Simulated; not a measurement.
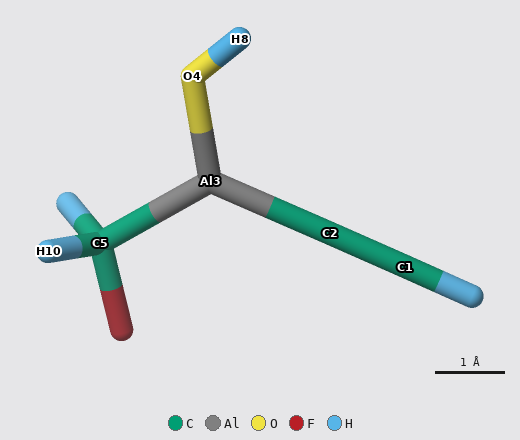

*The input geometry (stick view, seen at a tilt; atoms are numbered from 1 in the order of the input). Sticks mark near contacts.*

## C$_{3}$H$_{4}$AlFO: single-point calculation

- system: C$_{3}$H$_{4}$AlFO, multiplicity 3, SMILES C#[C][Al]([OH])[CH2]F
- method: UKS SPW92/aug-cc-pVTZ

The geometry comes from this level: PBE0-D4/def2-TZVP. Figures and captions count atoms from 1; the log counts them from 0 in places.

### Input file
```yaml
crystal:
  periodic: [false, false, false]
  atoms:
    - {symbol: C, position_ang: [-1.206554, -2.237661, 1.275354]}
    - {symbol: C, position_ang: [-0.611495, -1.406235, 0.628176]}
    - {symbol: Al, position_ang: [0.320768, -0.093063, -0.382615]}
    - {symbol: O, position_ang: [1.344394, -0.536827, -1.653450]}
    - {symbol: C, position_ang: [0.180938, 1.843967, -0.053146]}
    - {symbol: F, position_ang: [-0.665816, 2.112864, 1.026023]}
    - {symbol: H, position_ang: [-1.733338, -2.966545, 1.849213]}
    - {symbol: H, position_ang: [1.504497, -1.438960, -1.924736]}
    - {symbol: H, position_ang: [-0.208131, 2.379655, -0.927664]}
    - {symbol: H, position_ang: [1.157937, 2.291802, 0.165744]}
basis:
  gaussian: {orbitals: aug-cc-pVTZ}
magnetization: {spin_polarized: true, initial_magnetization: 2}
hamiltonian: {xc: {name: SPW92}}
output: {forces: true}
```

Run on 4 threads of Arm Neoverse V2, 23 GiB of memory available, shared host.

Command:
```bash
dft run in.yaml --threads 4 --pin off --events-out ev --progress --plain --max-ram 10444MiB
```

### Output
```
Functional definition: SPW92
  name "SPW92"
  cite "Dirac, Proc. Camb. Phil. Soc. 26, 376 (1930) doi:10.1017/S0305004100016108"
  cite "Slater, Phys. Rev. 81, 385 (1951) doi:10.1103/PhysRev.81.385"
  cite "Perdew & Wang, Phys. Rev. B 45, 13244 (1992) doi:10.1103/PhysRevB.45.13244"
  exchange = slater_x
  correlation = pw_c
1624 factors; their error is unknown
mean field evaluation 1: about -14413.2442 eV, gradient 8.1e1 eV
mean field evaluation 2: about -14092.8043 eV, gradient 1.9e2 eV
mean field evaluation 4: about -14419.0119 eV, gradient 6.0e1 eV
mean field evaluation 8: about -14443.6288 eV, gradient 1.4e1 eV
mean field evaluation 16: about -14445.0488 eV, gradient 4.8e0 eV
mean field evaluation 32: about -14445.2154 eV, gradient 2.5e-6 eV
mean field evaluation 64: about -14444.5296 eV, gradient 6.0e0 eV
mean field evaluation 96: about -14445.2133 eV, gradient 1.8e-1 eV
mean field -14445.21535472 eV, -530.8518729672 hartree, gradient 2.5e-6 eV, S^2 2.001879; 10 other end points of the search recorded, 0 dependent functions left out
the calculation of the forces begins
reference -14445.21543612 eV, -530.8518759589 hartree; 27, 25 occupied and 345, 347 virtual orbitals, 1624 factors
Total energy: -14445.21543612 eV, -530.8518759589 hartree
Atom 0 at    -1.206554    -2.237661     1.275354 Å, force    -2.825168    -3.753618     2.873702 eV/Å
Atom 1 at    -0.611495    -1.406235     0.628176 Å, force     3.022487     4.501968    -3.234006 eV/Å
Atom 2 at     0.320768    -0.093063    -0.382615 Å, force    -0.538879    -1.202943     0.705114 eV/Å
Atom 3 at     1.344394    -0.536827    -1.653450 Å, force     0.289782     0.665707    -0.558950 eV/Å
Atom 4 at     0.180938     1.843967    -0.053146 Å, force    -0.704707     1.211538     0.921589 eV/Å
Atom 5 at    -0.665816     2.112864     1.026023 Å, force     0.592372    -0.287787    -0.711582 eV/Å
Atom 6 at    -1.733338    -2.966545     1.849213 Å, force    -0.083182    -0.247920     0.185581 eV/Å
Atom 7 at     1.504497    -1.438960    -1.924736 Å, force     0.167360    -0.585771    -0.068766 eV/Å
Atom 8 at    -0.208131     2.379655    -0.927664 Å, force    -0.327106    -0.133910    -0.360785 eV/Å
Atom 9 at     1.157937     2.291802     0.165744 Å, force     0.407042    -0.167266     0.248104 eV/Å
Dipole moment:     0.009354    -0.089463    -0.052364 e Å
```

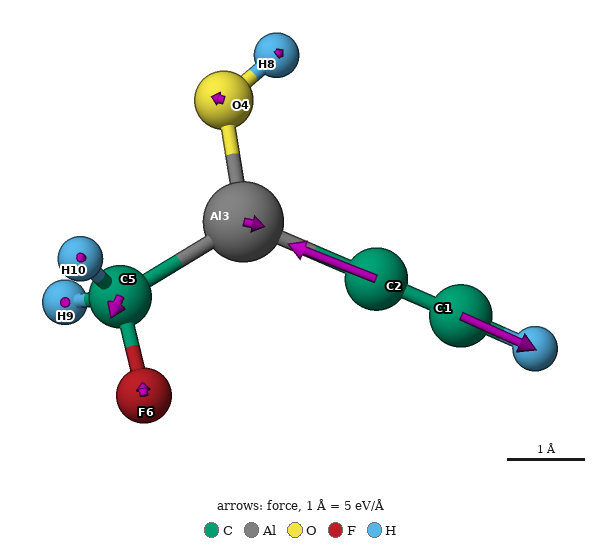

*Forces on the atoms as pink arrows (ball-and-stick view, seen at a tilt; atoms are numbered from 1 in the order of the input); the smallest are left out.*

The largest act on C2 (6.31 eV/Å); C1 (5.51 eV/Å). The geometry is not a stationary point of this energy.

### Key numbers

- outcome: converged
- total energy: −14445.2154 eV
- ⟨S²⟩: 2.002
- SCF solution under orbital rotations: stable
- largest force (length of the vector): 6.314 eV/Å
- dipole moment: 0.50 D
- wall time: 37 s (CPU time 2.2 min)
- peak memory: 2.1 GiB
